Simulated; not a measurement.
**BGeH (singlet): inputs that go wrong at a displaced geometry (v2)**

3 inputs are run for BGeH (singlet) as typed; the log has to tell whether the result can be used and what must change.

Method: the settings change from run to run; program: unnamed code, Gaussian basis.

8 further runs of the same task are left out: 1 that didn't finish, 7 set aside as unsound or not needed.

**1. What is computed**

The geometry is a PBE0/def2-TZVP stationary point (not a proven minimum) with its atoms shifted at random (size 0.100 Å). No spin-orbit coupling is included. The filled d shell of Ge may be among the frozen orbitals whatever the setting's name suggests; the logs give the count.

3 atoms, charge 0, spin multiplicity 1.

Atoms are counted from 1 here; the program's logs count them from 0.

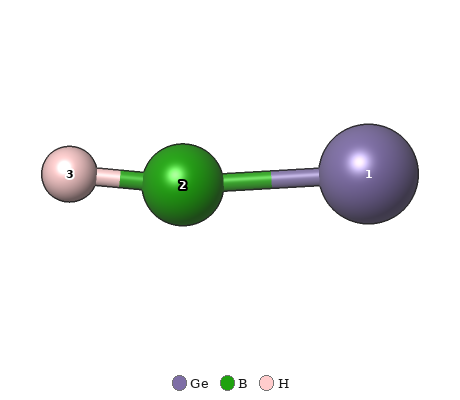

The structure; germanium purple, boron green, hydrogen pink; atoms are numbered from 1 in the order of the file.

**2. Input 1**

File in.yaml:

```yaml
crystal:
  periodic: [false, false, false]
  atoms:
    - {symbol: Ge, position_ang: [0.084376, 0.005225, 1.699487]}
    - {symbol: B, position_ang: [-0.080498, 0.013599, -0.251729]}
    - {symbol: H, position_ang: [-0.003878, -0.018825, -1.447758]}
basis:
  gaussian: {orbitals: cc-pVTZ}
correlation: {active_space: {ras: {orbitals: [4, 0, 68], electrons: 8, max_holes: 2, max_particles: 2}, fixed_orbitals: true}}
output: {forces: true}
```

Run with:

```
$ dft run in.yaml --threads 1 --pin off --events-out ev --progress --plain --max-ram 2393MiB
```

Log:

```text
Functional definition: HF
  name "HF"
  cite "Fock, Z. Phys. 61, 126 (1930) doi:10.1007/BF01340294"
  parent pbe
  exchange = exact_x
  correlation = 0
537 factors; integrals over basis functions are off by at most 1.5e-3 eV
mean field evaluation 1: about -57158.1488 eV, gradient 9.9e0 eV
mean field evaluation 2: about -57158.1981 eV, gradient 1.0e1 eV
mean field evaluation 4: about -57158.8256 eV, gradient 1.5e0 eV
mean field evaluation 8: about -57158.8365 eV, gradient 1.8e-1 eV
mean field evaluation 16: about -57158.8378 eV, gradient 3.3e-3 eV
mean field evaluation 32: about -57158.8360 eV, gradient 6.4e-1 eV
mean field evaluation 64: about -57158.8371 eV, gradient 1.3e-1 eV
mean field evaluation 96: about -57158.8371 eV, gradient 1.4e-6 eV
mean field -57158.83728086 eV, -2100.5485264201 hartree, gradient 1.9e-10 eV, S^2 0.000000; 6 other end points of the search recorded, 0 dependent functions left out
reference -57158.83728086 eV, -2100.5485264201 hartree; 19, 19 occupied and 68, 68 virtual orbitals, 537 factors
Error: with vectors over 51945 determinants and the model space of their search the run needs 2.66 GiB of the host's memory, and 2.33 GiB are given
refused for memory
```

It took 3.7 s on 1 thread of Arm Neoverse V2, shared host.

What is wrong: The program refused it for memory. The method needs more than --max-ram allows. Cure: a smaller space or basis, or more memory.

**3. Input 2**

File in.yaml:

```yaml
crystal:
  periodic: [false, false, false]
  atoms:
    - {symbol: Ge, position_ang: [-0.080498, 0.063599, -0.201729]}
    - {symbol: B, position_ang: [-0.080498, 0.013599, -0.251729]}
    - {symbol: H, position_ang: [-0.003878, -0.018825, -1.447758]}
basis:
  gaussian: {orbitals: cc-pVTZ}
magnetization: {spin_polarized: false}
correlation: {method: bccd, electrons: outside_noble_gas}
scf: {lower_state_search: off}
```

The command is unchanged.

Log, shortened:

```text
Functional definition: HF
  name "HF"
  cite "Fock, Z. Phys. 61, 126 (1930) doi:10.1007/BF01340294"
  parent pbe
[...]
533 factors; integrals over basis functions are off by at most 1.3e-3 eV
[...]
a density is far from that of the atoms, so the factors are made again for it
696 factors; integrals over basis functions are off by at most 1.5e-4 eV
[...]
mean field -37660.17293342 eV, -1383.9858283211 hartree, gradient 2.0e-6 eV, S^2 0.000000; 1 other end points of the search recorded, 0 dependent functions left out
15 core orbitals not correlated: weight in the atoms' cores, before any rotation towards them, 0.355 or more for the frozen orbitals, at most 0.044 for the correlated occupied ones
reference -37660.17293342 eV, -1383.9858283211 hartree; 4, 4 occupied and 68, 68 virtual orbitals, 696 factors
second order -3.99216452 eV of doubles, -0.00000000 eV of singles
cycle   1  -4.28148269 eV  change   -2.9e-1 eV  update   3.3e-2
[...]
cycle   8  -4.36086576 eV  change    1.9e-6 eV  update   4.6e-6
Total energy: -37664.53379918 eV, -1384.1460871821 hartree
Checks for a lower state left out: stability, starts, cluster_reference, orbital_swaps, neighbouring_geometries, increment
```

Wall time 2 s (1 thread of Arm Neoverse V2, shared host).

Diagnosis: The run converged, which proves nothing about the input. One atom lies on top of another. The shortest distance is 0.07 Å, against 1.20 Å in the geometry of step 1. Its energy belongs to another geometry. Fix: restore its position.

**4. Input 3**

File in.yaml:

```yaml
crystal:
  periodic: [false, false, false]
  atoms:
    - {symbol: Ge, position_ang: [0.084376, 0.005225, 1.699487]}
    - {symbol: B, position_ang: [-0.080498, 0.013599, -0.251729]}
    - {symbol: H, position_ang: [-0.003878, -0.018825, -1.447758]}
basis:
  gaussian: {orbitals: 6-31G}
magnetization: {spin_polarized: false}
correlation: {method: fic_mrcisd_q, electrons: valence}
output: {forces: true}
```

The command is unchanged.

Log:

```text
Error: this correlation method needs an active space: name one as the reference
```

Wall time 0.03 s (1 thread of Arm Neoverse V2, shared host).

**Diagnosis.** The run was refused. This method needs an active space and has none. Cure: add an active_space block.

**5. Summary**

```csv
input,level,ended,cause,time
1,CISD/cc-pVTZ,out of memory,the method needs more than --max-ram allows,3.7 s
2,BCCD on RHF/cc-pVTZ,converged,one atom lies on top of another,2 s
3,'fic_mrcisd_q'/6-31G,refused,this method needs an active space and has none,0.03 s
```

1 out of memory, 1 converged, 1 refused. The input that converges on a wrong geometry or spin is the dangerous one: no error points at it, so geometry and ⟨S²⟩ have to be checked.
